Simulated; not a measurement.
**Al2H3 (doublet): wB97M-V, B2PLYP, RPA-PBE over vertical spin and charge gaps and displaced geometries, cc-pVDZ**

Aim: run Al2H3 (doublet) with these functionals over vertical spin and charge gaps and displaced geometries, and hold them against the top wave-function level at the same points.

The runs use an electronic-structure code, Gaussian basis; cc-pVDZ, all electrons in the functionals, frozen cores in the correlation of double hybrids and RPA.

Plan: wB97M-V, B2PLYP, RPA-PBE, at charge 0, doublet; charge 0, quartet; charge 1, singlet; charge 1, triplet; displaced geometry v1; displaced geometry v2.

24 further runs of the same task are left out: 2 for a known fault of the program, 8 that didn't finish, 14 set aside as unsound or not needed.

### 1 The geometry

The geometry is a PBE0/def2-TZVP stationary point (not a proven minimum).

5 atoms, charge 0, spin multiplicity 2.

Atoms are counted from 1 here; the program's logs count them from 0.

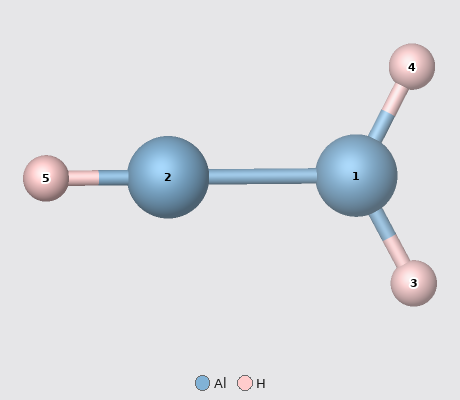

The structure; aluminium light blue, hydrogen pink; atoms are numbered from 1 in the order of the file.

No dispersion term is added; wB97M-V holds VV10 nonlocal correlation.

The geometry shown and the zero of energy belong to the point charge 0, doublet. The yardstick, UCCSDT(Q), and other wave-function levels (R restricted, U unrestricted, valence and pair active spaces) come from earlier runs.

### 2 wB97M-V, charge 0, doublet

The input, in.yaml:

```yaml
crystal:
  periodic: [false, false, false]
  atoms:
    - {symbol: Al, position_ang: [0.000000, 0.000000, 1.208018]}
    - {symbol: Al, position_ang: [0.000000, 0.000000, -1.247506]}
    - {symbol: H, position_ang: [0.000000, 1.404177, 1.946978]}
    - {symbol: H, position_ang: [0.000000, -1.404176, 1.946978]}
    - {symbol: H, position_ang: [0.000000, 0.000000, -2.836903]}
basis:
  gaussian: {orbitals: cc-pVDZ}
magnetization: {spin_polarized: true, initial_magnetization: 1}
hamiltonian: {xc: {name: wB97M-V}}
output: {orbitals: {seedname: orbitals}}
```

Started as:

```sh
$ dft run in.yaml --threads 1 --pin off --events-out ev --progress --plain --max-ram 2393MiB
```

Standard output (excerpt; [...] marks lines left out):

```text
Functional definition: wB97M-V
  name "wB97M-V"
  cite "Mardirossian & Head-Gordon, J. Chem. Phys. 144, 214110 (2016) doi:10.1063/1.4952647"
  cite "Becke, J. Chem. Phys. 107, 8554 (1997) doi:10.1063/1.475007"
  cite "Vydrov & Van Voorhis, J. Chem. Phys. 133, 244103 (2010) doi:10.1063/1.3521275"
  # Of w^i u^j: cxij and so on, Table III.
[...]
  gx(w, u) = 1 - cx + cx01*u + cx10*w
  gss(w, u) = css00 + css04*u^4 + css10*w + css20*w^2 + css43*w^4*u^3
  gos(w, u) = cos00 + cos10*w + (cos20 + cos21*u)*w^2 + (cos60 + cos61*u)*w^6
[...]
      + integral(e_c_pw_mod_opposite_spin*gos(b97_w_opposite, b97_u_opposite)) + vv10(b, c)
490 factors; integrals over basis functions are off by at most 1.0e-3 eV
191 factors; integrals over basis functions are off by at most 2.2e-5 eV
[...]
mean field -13239.14217254 eV, -486.5295010280 hartree, gradient 2.5e-5 eV, S^2 0.751242; 1 other end points of the search recorded, 0 dependent functions left out
reference -13239.14222064 eV, -486.5295027955 hartree; 15, 14 occupied and 36, 37 virtual orbitals, 490 factors
Total energy: -13239.14222064 eV, -486.5295027955 hartree
```

Wall time 9 s (1 thread of Arm Neoverse V2, shared host).

From the report: ⟨S²⟩ of the determinant 0.751 (pure doublet: 0.75).

### 3 wB97M-V, charge 0, quartet

Edit in.yaml of step 2 so:

```diff
@@ -10,4 +10,4 @@
   gaussian: {orbitals: cc-pVDZ}
-magnetization: {spin_polarized: true, initial_magnetization: 1}
+magnetization: {spin_polarized: true, initial_magnetization: 3}
 hamiltonian: {xc: {name: wB97M-V}}
-output: {orbitals: {seedname: orbitals}}
+output: {forces: true, orbitals: {seedname: orbitals}}
```

Launched as before.

Standard output (excerpt; [...] marks lines left out):

```text
Functional definition: wB97M-V
  name "wB97M-V"
  cite "Mardirossian & Head-Gordon, J. Chem. Phys. 144, 214110 (2016) doi:10.1063/1.4952647"
  cite "Becke, J. Chem. Phys. 107, 8554 (1997) doi:10.1063/1.475007"
  cite "Vydrov & Van Voorhis, J. Chem. Phys. 133, 244103 (2010) doi:10.1063/1.3521275"
  # Of w^i u^j: cxij and so on, Table III.
[...]
  gx(w, u) = 1 - cx + cx01*u + cx10*w
  gss(w, u) = css00 + css04*u^4 + css10*w + css20*w^2 + css43*w^4*u^3
  gos(w, u) = cos00 + cos10*w + (cos20 + cos21*u)*w^2 + (cos60 + cos61*u)*w^6
[...]
      + integral(e_c_pw_mod_opposite_spin*gos(b97_w_opposite, b97_u_opposite)) + vv10(b, c)
490 factors; integrals over basis functions are off by at most 1.0e-3 eV
191 factors; integrals over basis functions are off by at most 2.2e-5 eV
[...]
mean field -13235.73511194 eV, -486.4042938604 hartree, gradient 7.3e-5 eV, S^2 3.751648; 1 other end points of the search recorded, 0 dependent functions left out
[...]
reference -13235.73515806 eV, -486.4042955552 hartree; 16, 13 occupied and 35, 38 virtual orbitals, 490 factors
Total energy: -13235.73515806 eV, -486.4042955552 hartree
Atom 0 at     0.000000     0.000000     1.208018 Å, force     0.000000    -0.000000     0.903217 eV/Å
Atom 1 at     0.000000     0.000000    -1.247506 Å, force    -0.000000     0.000000    -0.658639 eV/Å
Atom 2 at     0.000000     1.404177     1.946978 Å, force    -0.000000     0.110232    -0.224795 eV/Å
Atom 3 at     0.000000    -1.404176     1.946978 Å, force     0.000000    -0.110232    -0.224795 eV/Å
Atom 4 at     0.000000     0.000000    -2.836903 Å, force     0.000000     0.000000     0.205011 eV/Å
Dipole moment:    -0.000000     0.000000     0.053899 e Å
```

Wall time 9.5 s (1 thread of Arm Neoverse V2, shared host).

From the report: ⟨S²⟩ of the determinant 3.752 (pure quartet: 3.75).

From charge 0, doublet: +78.6 kcal/mol.

### 4 wB97M-V, charge 1, singlet

Edit in.yaml of step 3 so:

```diff
@@ -10,3 +10,3 @@
   gaussian: {orbitals: cc-pVDZ}
-magnetization: {spin_polarized: true, initial_magnetization: 3}
+total_charge: 1
 hamiltonian: {xc: {name: wB97M-V}}
```

The command is unchanged.

Standard output (excerpt; [...] marks lines left out):

```text
Functional definition: wB97M-V
  name "wB97M-V"
  cite "Mardirossian & Head-Gordon, J. Chem. Phys. 144, 214110 (2016) doi:10.1063/1.4952647"
  cite "Becke, J. Chem. Phys. 107, 8554 (1997) doi:10.1063/1.475007"
  cite "Vydrov & Van Voorhis, J. Chem. Phys. 133, 244103 (2010) doi:10.1063/1.3521275"
  # Of w^i u^j: cxij and so on, Table III.
[...]
  gx(w, u) = 1 - cx + cx01*u + cx10*w
  gss(w, u) = css00 + css04*u^4 + css10*w + css20*w^2 + css43*w^4*u^3
  gos(w, u) = cos00 + cos10*w + (cos20 + cos21*u)*w^2 + (cos60 + cos61*u)*w^6
[...]
      + integral(e_c_pw_mod_opposite_spin*gos(b97_w_opposite, b97_u_opposite)) + vv10(b, c)
490 factors; integrals over basis functions are off by at most 1.0e-3 eV
191 factors; integrals over basis functions are off by at most 2.2e-5 eV
[...]
mean field -13232.66321021 eV, -486.2914035541 hartree, gradient 2.3e-5 eV, S^2 0.000000; 0 other end points of the search recorded, 0 dependent functions left out
[...]
reference -13232.66326429 eV, -486.2914055415 hartree; 14, 14 occupied and 37, 37 virtual orbitals, 490 factors
Total energy: -13232.66326429 eV, -486.2914055415 hartree
Atom 0 at     0.000000     0.000000     1.208018 Å, force    -0.000000    -0.000000     2.115248 eV/Å
Atom 1 at     0.000000     0.000000    -1.247506 Å, force    -0.000000     0.000000    -1.692410 eV/Å
Atom 2 at     0.000000     1.404177     1.946978 Å, force    -0.000000    -0.107373    -0.352138 eV/Å
Atom 3 at     0.000000    -1.404176     1.946978 Å, force     0.000000     0.107373    -0.352138 eV/Å
Atom 4 at     0.000000     0.000000    -2.836903 Å, force     0.000000    -0.000000     0.281437 eV/Å
Dipole moment:     0.000000     0.000000    -0.560106 e Å
```

Run time: 4.1 s. Hardware: 1 thread of Arm Neoverse V2, shared host.

From charge 0, doublet: +149.4 kcal/mol.

### 5 wB97M-V, charge 1, triplet

Edit in.yaml of step 4 so:

```diff
@@ -11,2 +11,3 @@
 total_charge: 1
+magnetization: {spin_polarized: true, initial_magnetization: 2}
 hamiltonian: {xc: {name: wB97M-V}}
```

Launched as before.

Standard output (excerpt; [...] marks lines left out):

```text
Functional definition: wB97M-V
  name "wB97M-V"
  cite "Mardirossian & Head-Gordon, J. Chem. Phys. 144, 214110 (2016) doi:10.1063/1.4952647"
  cite "Becke, J. Chem. Phys. 107, 8554 (1997) doi:10.1063/1.475007"
  cite "Vydrov & Van Voorhis, J. Chem. Phys. 133, 244103 (2010) doi:10.1063/1.3521275"
  # Of w^i u^j: cxij and so on, Table III.
[...]
  gx(w, u) = 1 - cx + cx01*u + cx10*w
  gss(w, u) = css00 + css04*u^4 + css10*w + css20*w^2 + css43*w^4*u^3
  gos(w, u) = cos00 + cos10*w + (cos20 + cos21*u)*w^2 + (cos60 + cos61*u)*w^6
[...]
      + integral(e_c_pw_mod_opposite_spin*gos(b97_w_opposite, b97_u_opposite)) + vv10(b, c)
490 factors; integrals over basis functions are off by at most 1.0e-3 eV
191 factors; integrals over basis functions are off by at most 2.2e-5 eV
[...]
mean field -13229.50535302 eV, -486.1753544428 hartree, gradient 9.0e-6 eV, S^2 2.005805; 2 other end points of the search recorded, 0 dependent functions left out
[...]
reference -13229.50540233 eV, -486.1753562548 hartree; 15, 13 occupied and 36, 38 virtual orbitals, 490 factors
Total energy: -13229.50540233 eV, -486.1753562548 hartree
Atom 0 at     0.000000     0.000000     1.208018 Å, force     0.000000    -0.000000     2.080227 eV/Å
Atom 1 at     0.000000     0.000000    -1.247506 Å, force    -0.000000    -0.000000    -0.875716 eV/Å
Atom 2 at     0.000000     1.404177     1.946978 Å, force    -0.000000     0.259887    -0.631664 eV/Å
Atom 3 at     0.000000    -1.404176     1.946978 Å, force     0.000000    -0.259887    -0.631664 eV/Å
Atom 4 at     0.000000     0.000000    -2.836903 Å, force     0.000000     0.000000     0.058817 eV/Å
Dipole moment:    -0.000000     0.000000    -0.407458 e Å
```

Wall time 11 s (1 thread of Arm Neoverse V2, shared host).

From the report: ⟨S²⟩ of the determinant 2.006 (pure triplet: 2.00).

From charge 0, doublet: +222.2 kcal/mol.

### 6 wB97M-V, displaced geometry v1

The input, in.yaml:

```yaml
crystal:
  periodic: [false, false, false]
  atoms:
    - {symbol: Al, position_ang: [0.002279, 0.007288, 1.216008]}
    - {symbol: Al, position_ang: [0.001446, -0.008854, -1.250669]}
    - {symbol: H, position_ang: [0.049410, 1.454633, 1.901202]}
    - {symbol: H, position_ang: [-0.053367, -1.416534, 1.931004]}
    - {symbol: H, position_ang: [-0.095751, 0.003821, -2.904366]}
basis:
  gaussian: {orbitals: cc-pVDZ}
magnetization: {spin_polarized: true, initial_magnetization: 1}
hamiltonian: {xc: {name: wB97M-V}}
output: {forces: true, orbitals: {seedname: orbitals}}
```

Same command.

Standard output (excerpt; [...] marks lines left out):

```text
Functional definition: wB97M-V
  name "wB97M-V"
  cite "Mardirossian & Head-Gordon, J. Chem. Phys. 144, 214110 (2016) doi:10.1063/1.4952647"
  cite "Becke, J. Chem. Phys. 107, 8554 (1997) doi:10.1063/1.475007"
  cite "Vydrov & Van Voorhis, J. Chem. Phys. 133, 244103 (2010) doi:10.1063/1.3521275"
  # Of w^i u^j: cxij and so on, Table III.
[...]
  gx(w, u) = 1 - cx + cx01*u + cx10*w
  gss(w, u) = css00 + css04*u^4 + css10*w + css20*w^2 + css43*w^4*u^3
  gos(w, u) = cos00 + cos10*w + (cos20 + cos21*u)*w^2 + (cos60 + cos61*u)*w^6
[...]
      + integral(e_c_pw_mod_opposite_spin*gos(b97_w_opposite, b97_u_opposite)) + vv10(b, c)
490 factors; integrals over basis functions are off by at most 9.1e-4 eV
191 factors; integrals over basis functions are off by at most 2.2e-5 eV
[...]
mean field -13239.10761915 eV, -486.5282312144 hartree, gradient 2.7e-6 eV, S^2 0.751268; 2 other end points of the search recorded, 0 dependent functions left out
[...]
reference -13239.10766726 eV, -486.5282329823 hartree; 15, 14 occupied and 36, 37 virtual orbitals, 490 factors
Total energy: -13239.10766726 eV, -486.5282329823 hartree
Atom 0 at     0.002279     0.007288     1.216008 Å, force    -0.059932     0.081017    -0.059013 eV/Å
Atom 1 at     0.001446    -0.008854    -1.250669 Å, force    -0.041567     0.017604    -0.646505 eV/Å
Atom 2 at     0.049410     1.454633     1.901202 Å, force     0.017597    -0.248329    -0.051274 eV/Å
Atom 3 at    -0.053367    -1.416534     1.931004 Å, force     0.031930     0.162602    -0.015637 eV/Å
Atom 4 at    -0.095751     0.003821    -2.904366 Å, force     0.051973    -0.012894     0.772428 eV/Å
Dipole moment:     0.009431    -0.009145    -0.229830 e Å
```

It took 15 s on 1 thread of Arm Neoverse V2, shared host.

From the report: ⟨S²⟩ of the determinant 0.751 (pure doublet: 0.75).

From charge 0, doublet: +0.8 kcal/mol.

### 7 wB97M-V, displaced geometry v2

The input, in.yaml:

```yaml
crystal:
  periodic: [false, false, false]
  atoms:
    - {symbol: Al, position_ang: [0.081629, -0.000395, 1.203523]}
    - {symbol: Al, position_ang: [-0.083246, 0.007979, -1.240407]}
    - {symbol: H, position_ang: [-0.006625, 1.379732, 1.945897]}
    - {symbol: H, position_ang: [0.076483, -1.483891, 1.964111]}
    - {symbol: H, position_ang: [-0.026575, -0.098848, -2.922654]}
basis:
  gaussian: {orbitals: cc-pVDZ}
magnetization: {spin_polarized: true, initial_magnetization: 1}
hamiltonian: {xc: {name: wB97M-V}}
output: {orbitals: {seedname: orbitals}}
```

Same command.

Standard output (excerpt; [...] marks lines left out):

```text
Functional definition: wB97M-V
  name "wB97M-V"
  cite "Mardirossian & Head-Gordon, J. Chem. Phys. 144, 214110 (2016) doi:10.1063/1.4952647"
  cite "Becke, J. Chem. Phys. 107, 8554 (1997) doi:10.1063/1.475007"
  cite "Vydrov & Van Voorhis, J. Chem. Phys. 133, 244103 (2010) doi:10.1063/1.3521275"
  # Of w^i u^j: cxij and so on, Table III.
[...]
  gx(w, u) = 1 - cx + cx01*u + cx10*w
  gss(w, u) = css00 + css04*u^4 + css10*w + css20*w^2 + css43*w^4*u^3
  gos(w, u) = cos00 + cos10*w + (cos20 + cos21*u)*w^2 + (cos60 + cos61*u)*w^6
[...]
      + integral(e_c_pw_mod_opposite_spin*gos(b97_w_opposite, b97_u_opposite)) + vv10(b, c)
490 factors; integrals over basis functions are off by at most 9.8e-4 eV
191 factors; integrals over basis functions are off by at most 2.3e-5 eV
[...]
mean field -13239.04325521 eV, -486.5258658831 hartree, gradient 1.4e-5 eV, S^2 0.751411; 2 other end points of the search recorded, 0 dependent functions left out
reference -13239.04330340 eV, -486.5258676540 hartree; 15, 14 occupied and 36, 37 virtual orbitals, 490 factors
Total energy: -13239.04330340 eV, -486.5258676540 hartree
```

Run time: 11 s. Hardware: 1 thread of Arm Neoverse V2, shared host.

From the report: ⟨S²⟩ of the determinant 0.751 (pure doublet: 0.75).

From charge 0, doublet: +2.3 kcal/mol.

### 8 B2PLYP, charge 0, doublet

The input, in.yaml:

```yaml
crystal:
  periodic: [false, false, false]
  atoms:
    - {symbol: Al, position_ang: [0.000000, 0.000000, 1.208018]}
    - {symbol: Al, position_ang: [0.000000, 0.000000, -1.247506]}
    - {symbol: H, position_ang: [0.000000, 1.404177, 1.946978]}
    - {symbol: H, position_ang: [0.000000, -1.404176, 1.946978]}
    - {symbol: H, position_ang: [0.000000, 0.000000, -2.836903]}
basis:
  gaussian: {orbitals: cc-pVDZ}
magnetization: {spin_polarized: true, initial_magnetization: 1}
hamiltonian: {xc: {name: B2PLYP}}
correlation: {electrons: outside_noble_gas}
```

The command is unchanged.

Standard output (excerpt; [...] marks lines left out):

```text
Functional definition: B2PLYP
  name "B2PLYP"
  cite "Grimme, J. Chem. Phys. 124, 034108 (2006) doi:10.1063/1.2148954"
  cite "Becke, Phys. Rev. A 38, 3098 (1988) doi:10.1103/PhysRevA.38.3098"
  cite "Lee, Yang & Parr, Phys. Rev. B 37, 785 (1988) doi:10.1103/PhysRevB.37.785"
[...]
490 factors; integrals over basis functions are off by at most 1.0e-3 eV
[...]
mean field -13232.64349984 eV, -486.2906792113 hartree, gradient 6.2e-6 eV, S^2 0.755324; 2 other end points of the search recorded, 0 dependent functions left out
10 core orbitals not correlated: weight in the atoms' cores, before any rotation towards them, 1.000 or more for the frozen orbitals, at most 0.000 for the correlated occupied ones
reference -13232.64365093 eV, -486.2906847638 hartree; 5, 4 occupied and 36, 37 virtual orbitals, 490 factors
second order -4.10388608 eV of doubles, -0.00000000 eV of singles
Total energy: -13233.75170017 eV, -486.3314048223 hartree
```

Run time: 1.7 s. Hardware: 1 thread of Arm Neoverse V2, shared host.

From the report: ⟨S²⟩ of the determinant 0.755 (pure doublet: 0.75).

### 9 B2PLYP, charge 0, quartet

Edit in.yaml of step 8 so:

```diff
@@ -10,3 +10,3 @@
   gaussian: {orbitals: cc-pVDZ}
-magnetization: {spin_polarized: true, initial_magnetization: 1}
+magnetization: {spin_polarized: true, initial_magnetization: 3}
 hamiltonian: {xc: {name: B2PLYP}}
```

The command is unchanged.

Standard output (excerpt; [...] marks lines left out):

```text
Functional definition: B2PLYP
  name "B2PLYP"
  cite "Grimme, J. Chem. Phys. 124, 034108 (2006) doi:10.1063/1.2148954"
  cite "Becke, Phys. Rev. A 38, 3098 (1988) doi:10.1103/PhysRevA.38.3098"
  cite "Lee, Yang & Parr, Phys. Rev. B 37, 785 (1988) doi:10.1103/PhysRevB.37.785"
[...]
490 factors; integrals over basis functions are off by at most 1.0e-3 eV
[...]
mean field -13229.47576800 eV, -486.1742672133 hartree, gradient 1.5e-6 eV, S^2 3.753272; 0 other end points of the search recorded, 0 dependent functions left out
10 core orbitals not correlated: weight in the atoms' cores, before any rotation towards them, 1.000 or more for the frozen orbitals, at most 0.000 for the correlated occupied ones
reference -13229.47591949 eV, -486.1742727804 hartree; 6, 3 occupied and 35, 38 virtual orbitals, 490 factors
second order -3.81425165 eV of doubles, -0.00000000 eV of singles
Total energy: -13230.50576743 eV, -486.2121189943 hartree
```

Run time: 1.6 s. Hardware: 1 thread of Arm Neoverse V2, shared host.

From the report: ⟨S²⟩ of the determinant 3.753 (pure quartet: 3.75).

From charge 0, doublet: +74.9 kcal/mol.

### 10 B2PLYP, charge 1, singlet

Edit in.yaml of step 9 so:

```diff
@@ -10,3 +10,3 @@
   gaussian: {orbitals: cc-pVDZ}
-magnetization: {spin_polarized: true, initial_magnetization: 3}
+total_charge: 1
 hamiltonian: {xc: {name: B2PLYP}}
```

The command is unchanged.

Standard output (excerpt; [...] marks lines left out):

```text
Functional definition: B2PLYP
  name "B2PLYP"
  cite "Grimme, J. Chem. Phys. 124, 034108 (2006) doi:10.1063/1.2148954"
  cite "Becke, Phys. Rev. A 38, 3098 (1988) doi:10.1103/PhysRevA.38.3098"
  cite "Lee, Yang & Parr, Phys. Rev. B 37, 785 (1988) doi:10.1103/PhysRevB.37.785"
[...]
490 factors; integrals over basis functions are off by at most 1.0e-3 eV
[...]
mean field -13226.23980748 eV, -486.0553478574 hartree, gradient 5.5e-6 eV, S^2 0.000000; 0 other end points of the search recorded, 0 dependent functions left out
10 core orbitals not correlated: weight in the atoms' cores, before any rotation towards them, 1.000 or more for the frozen orbitals, at most 0.000 for the correlated occupied ones
reference -13226.23996900 eV, -486.0553537933 hartree; 4, 4 occupied and 37, 37 virtual orbitals, 490 factors
second order -3.65320741 eV of doubles, -0.00000000 eV of singles
Total energy: -13227.22633500 eV, -486.0916020753 hartree
```

Run time: 1 s. Hardware: 1 thread of Arm Neoverse V2, shared host.

From charge 0, doublet: +150.5 kcal/mol.

### 11 B2PLYP, charge 1, triplet

Edit in.yaml of step 10 so:

```diff
@@ -11,2 +11,3 @@
 total_charge: 1
+magnetization: {spin_polarized: true, initial_magnetization: 2}
 hamiltonian: {xc: {name: B2PLYP}}
```

Launched as before.

Standard output (excerpt; [...] marks lines left out):

```text
Functional definition: B2PLYP
  name "B2PLYP"
  cite "Grimme, J. Chem. Phys. 124, 034108 (2006) doi:10.1063/1.2148954"
  cite "Becke, Phys. Rev. A 38, 3098 (1988) doi:10.1103/PhysRevA.38.3098"
  cite "Lee, Yang & Parr, Phys. Rev. B 37, 785 (1988) doi:10.1103/PhysRevB.37.785"
[...]
490 factors; integrals over basis functions are off by at most 1.0e-3 eV
[...]
mean field -13223.32535754 eV, -485.9482437977 hartree, gradient 1.1e-6 eV, S^2 2.012263; 4 other end points of the search recorded, 0 dependent functions left out
10 core orbitals not correlated: weight in the atoms' cores, before any rotation towards them, 1.000 or more for the frozen orbitals, at most 0.000 for the correlated occupied ones
reference -13223.32551549 eV, -485.9482496022 hartree; 5, 3 occupied and 36, 38 virtual orbitals, 490 factors
second order -3.47967217 eV of doubles, -0.00000000 eV of singles
Total energy: -13224.26502697 eV, -485.9827760125 hartree
```

It took 2.3 s on 1 thread of Arm Neoverse V2, shared host.

From the report: ⟨S²⟩ of the determinant 2.012 (pure triplet: 2.00).

From charge 0, doublet: +218.8 kcal/mol.

### 12 B2PLYP, displaced geometry v1

The input, in.yaml:

```yaml
crystal:
  periodic: [false, false, false]
  atoms:
    - {symbol: Al, position_ang: [0.002279, 0.007288, 1.216008]}
    - {symbol: Al, position_ang: [0.001446, -0.008854, -1.250669]}
    - {symbol: H, position_ang: [0.049410, 1.454633, 1.901202]}
    - {symbol: H, position_ang: [-0.053367, -1.416534, 1.931004]}
    - {symbol: H, position_ang: [-0.095751, 0.003821, -2.904366]}
basis:
  gaussian: {orbitals: cc-pVDZ}
magnetization: {spin_polarized: true, initial_magnetization: 1}
hamiltonian: {xc: {name: B2PLYP}}
correlation: {electrons: outside_noble_gas}
```

The command is unchanged.

Standard output (excerpt; [...] marks lines left out):

```text
Functional definition: B2PLYP
  name "B2PLYP"
  cite "Grimme, J. Chem. Phys. 124, 034108 (2006) doi:10.1063/1.2148954"
  cite "Becke, Phys. Rev. A 38, 3098 (1988) doi:10.1103/PhysRevA.38.3098"
  cite "Lee, Yang & Parr, Phys. Rev. B 37, 785 (1988) doi:10.1103/PhysRevB.37.785"
[...]
490 factors; integrals over basis functions are off by at most 9.1e-4 eV
[...]
mean field -13232.60445795 eV, -486.2892444482 hartree, gradient 3.2e-6 eV, S^2 0.755436; 2 other end points of the search recorded, 0 dependent functions left out
10 core orbitals not correlated: weight in the atoms' cores, before any rotation towards them, 1.000 or more for the frozen orbitals, at most 0.000 for the correlated occupied ones
reference -13232.60460998 eV, -486.2892500351 hartree; 5, 4 occupied and 36, 37 virtual orbitals, 490 factors
second order -4.12640102 eV of doubles, -0.00000000 eV of singles
Total energy: -13233.71873825 eV, -486.3301934941 hartree
```

It took 2 s on 1 thread of Arm Neoverse V2, shared host.

From the report: ⟨S²⟩ of the determinant 0.755 (pure doublet: 0.75).

From charge 0, doublet: +0.8 kcal/mol.

[end of part 1 of 2]
